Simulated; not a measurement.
# Structure of GdP

GdP, cubic, space group Fm3̄m (No. 225), with a = 5.652 Å. Cell and atoms were relaxed with PBEsol.

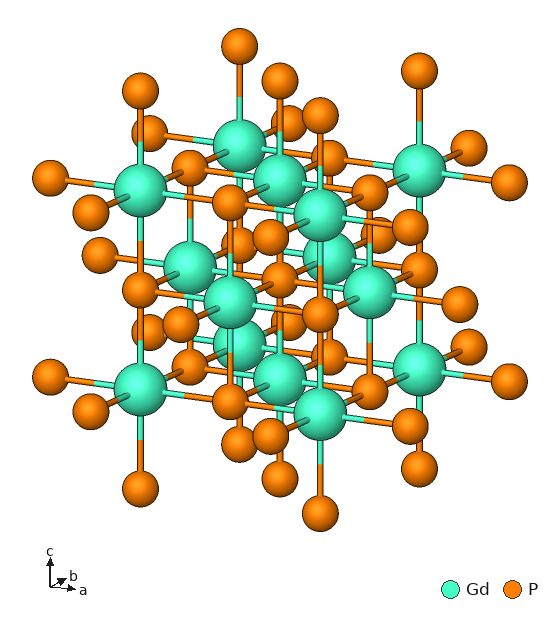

Atoms beyond the cell are drawn where they complete the neighbours of those inside.

## Read from the plot

1. By how many P atoms is Gd surrounded, and in which shape?
2. And seen from P: to which atoms is it bound?
3. Which formula do these two numbers give?

## Answers

1. Six P, at the corners of a regular octahedron, 2.83 Å away.
2. To six Gd.
3. Each Gd has 6 bonds to P and each P has 6 to Gd, so there is 6/6 = 1 P for each Gd: GdP.

The structure is taken as given: this run doesn't tell whether it is the form that the compound takes at room conditions.

The run (cell relaxation, PBEsol, spin-polarised, GdP, 2 atoms, k-mesh 16×16×16, cutoff 420 eV) took 57 s on 4 threads of Intel Xeon at 2.50GHz (Skylake/Cascade Lake), shared host.
